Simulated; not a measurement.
# Pb on the Al site in AlN: how the atoms around it move

Pb on the Al site in AlN, a crystal with space group P6₃mc: neutral, in a supercell of 72 atoms whose total spin moment was set to 1 μB. The atoms were relaxed with r²SCAN.

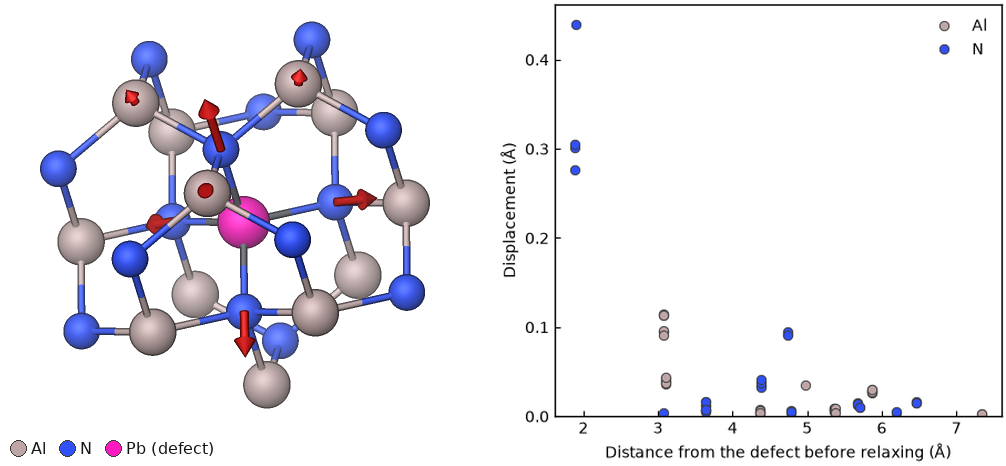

Left: the surroundings of the defect before relaxing, with arrows 3 times as long as the displacements. Right: how far each other atom moves.

The nearest neighbours of the Pb atom are four N. Their distance from it grows from 1.89 to 2.22 Å on average. They don't all do so alike: afterwards they lie between 2.19 and 2.28 Å away. The largest displacement of another atom is 0.44 Å; beyond 4.7 Å, half the shortest distance between a defect and its periodic image, no atom moves by more than 0.10 Å.

Measured cost: 4.1 min on 4 threads of Arm Neoverse V1, shared host (relaxation of atoms, r2SCAN, spin-polarised, Al35PbN36, 72 atoms, k-mesh 1×1×1, cutoff 500 eV).
